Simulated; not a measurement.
# Relaxation around Al on the Li site in LiF

Al on the Li site in LiF, a crystal with space group Fm3̄m: charge state −1, in a supercell of 54 atoms whose total spin moment was set to 1 μB. The atoms were relaxed with PBEsol.

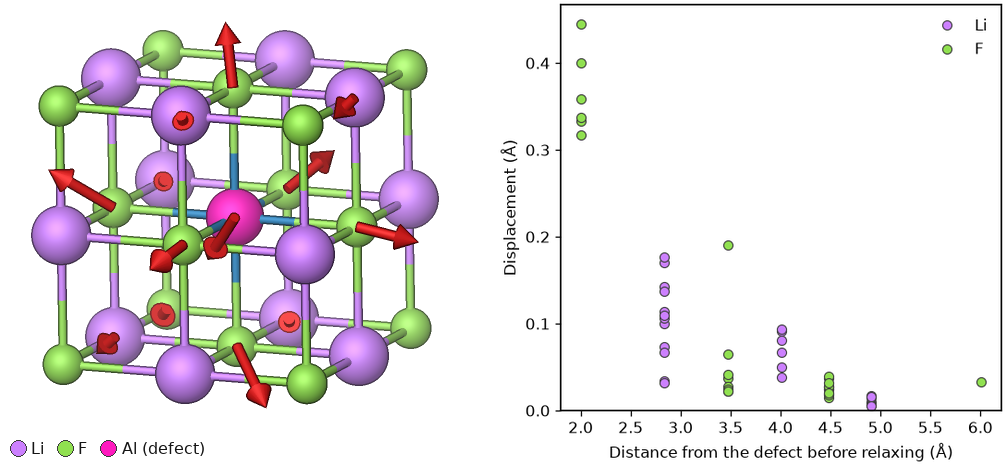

Left: the surroundings of the defect before relaxing, with arrows 3 times as long as the displacements. Right: how far each other atom moves.

The nearest neighbours of the Al atom are six F. Their distance from it grows from 2.00 to 2.35 Å on average. They don't all do so alike: afterwards they lie between 2.08 and 2.62 Å away. Three Li from farther out come as near as that, 2.64–2.66 Å away. Al itself leaves the site's centre by 0.40 Å. The largest displacement of another atom is 0.45 Å; beyond 4.2 Å, half the shortest distance between a defect and its periodic image, no atom moves by more than 0.04 Å.

Measured cost: 91 s on 4 threads of Arm Neoverse V1, shared host (relaxation of atoms, PBEsol, spin-polarised, Li26AlF27, 54 atoms, charge -1, k-mesh 1×1×1, cutoff 420 eV).
